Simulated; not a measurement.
# Co on the Al site in Al₂O₃: how the atoms around it move

Co on the Al site in Al₂O₃, a crystal with space group R3̄c: charge state −1, in a supercell of 80 atoms whose total spin moment was set to 3 μB. The atoms were relaxed with PBEsol.

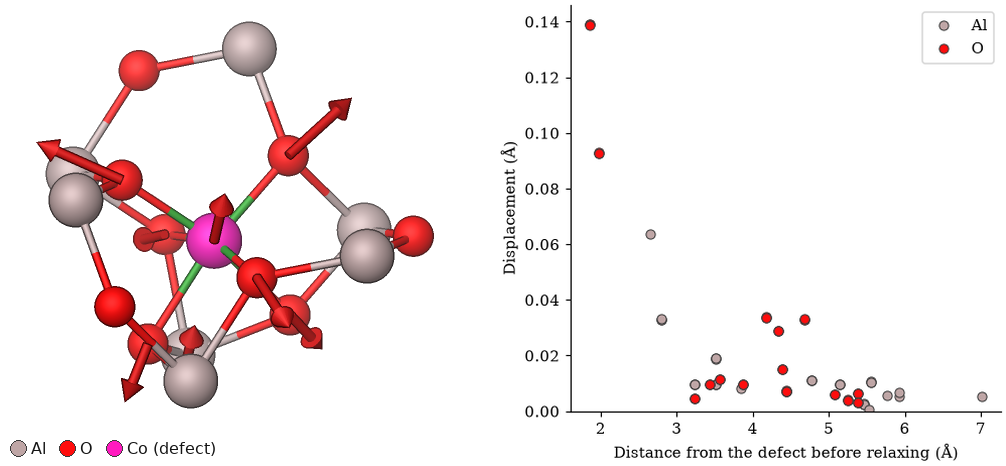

Left: the surroundings of the defect before relaxing, with arrows 11 times as long as the displacements. Right: how far each other atom moves.

The nearest neighbours of the Co atom are six O. Their distance from it grows from 1.92 to 2.04 Å on average. Co itself leaves the site's centre by 0.10 Å. The largest displacement of another atom is 0.14 Å; beyond 4.8 Å, half the shortest distance between a defect and its periodic image, no atom moves by more than 0.02 Å.

Cost of the run (relaxation of atoms, PBEsol, spin-polarised, Al31CoO48, 80 atoms, charge -1, k-mesh 1×1×1, cutoff 420 eV): 2.1 min of wall time on 4 threads of Arm Neoverse V1, shared host.
